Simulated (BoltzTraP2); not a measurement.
# LuCuS₂: S against the chemical potential

LuCuS₂ in the trigonal space group P3m1, a = 3.799 Å and c = 5.989 Å. Bands from the unnamed code with PBEsol, interpolated and summed by BoltzTraP2 with a constant relaxation time.

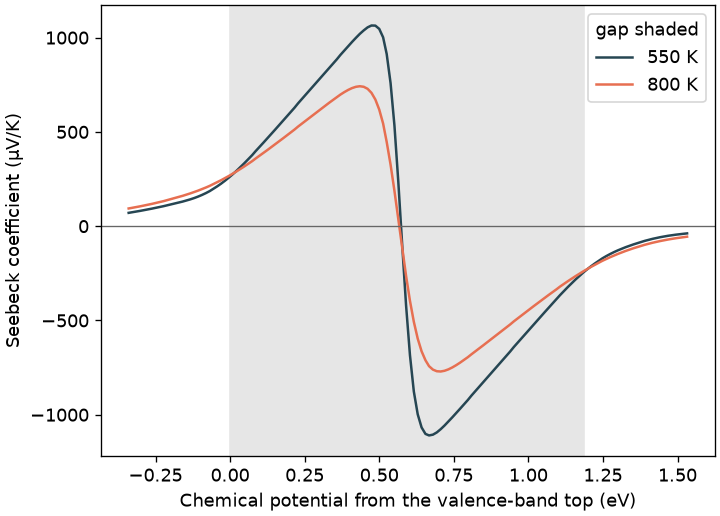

At 550 K S reaches 1064 µV/K on the hole side of the gap and −1110 µV/K on the electron side. It passes through zero at 0.57 eV, where the parts of holes and electrons cancel, close to the middle of the gap. The rule of Goldsmid and Sharp, E_g ≈ 2e|S|T at the largest |S|, gives 1.22 eV; the gap of these bands is 1.19 eV. PBEsol tends to make gaps too small, and the peaks with them. The structure is taken as given: this run doesn't tell whether it is the form that the compound takes at room conditions.

Values given without a source come from calculations.

Wall times in the study that this comes from, which may hold more runs than are used here (PBEsol, LuCuS2, 4 atoms), all on 2 threads of AMD EPYC 9R45 (Zen 5), shared host:

| program | run | k-mesh | cutoff | dense mesh | wall time |
| --- | --- | --- | --- | --- | --- |
| unnamed code | cell relaxation | 9×9×6 | 420 eV | – | 6.3 s |
| unnamed code | SCF, dense-mesh levels and bands, from a saved state | 9×9×6 | 420 eV | 18×18×10 | 12 s |
| BoltzTraP2 | BoltzTraP2 interpolation and integration | – | – | 18×18×10 | 2.4 s |
